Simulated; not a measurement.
# Spin-resolved density of states of MnBr₂

MnBr₂, trigonal, space group R3̄m (No. 166), a = 3.875 Å and c = 19.810 Å. Calculated with the LDA functional (a plane-wave cutoff of 420 eV and 8 × 8 × 8 k-points); the density of states was taken on 12 × 12 × 12 k-points. Moments: Mn 4.4 μB, on a single atom of the cell; whether another order lies lower isn't shown here.

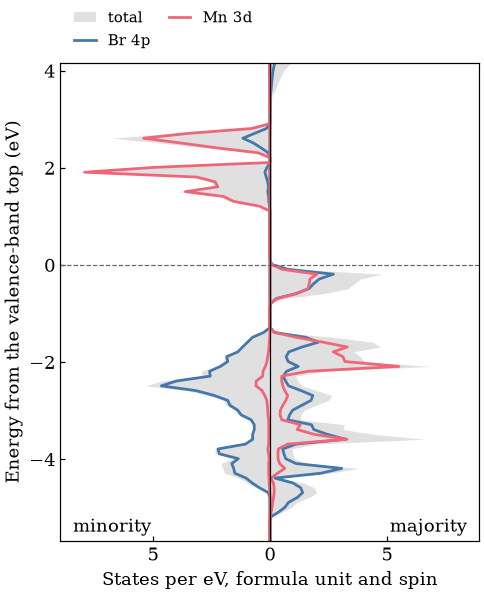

Filled majority states outnumber filled minority ones by 5.00 per formula unit: that is the net spin moment in μB. The gap is 1.2 eV wide, both spins counted. Averaged over filled and empty states, the Mn 3d states of the two spins are centred at −2.2 and 1.7 eV, an exchange splitting of 3.9 eV.

LDA as a rule gives too small a gap. The structure is taken as given: this run doesn't tell whether it is the form that the compound takes at room conditions.

Measured cost: 13 s on 8 threads of Arm Neoverse N1, shared host (SCF, fields at the nuclei and DOS, LDA, spin-polarised, MnBr2, 3 atoms, k-mesh 8×8×8, cutoff 420 eV, dense mesh 12×12×12).
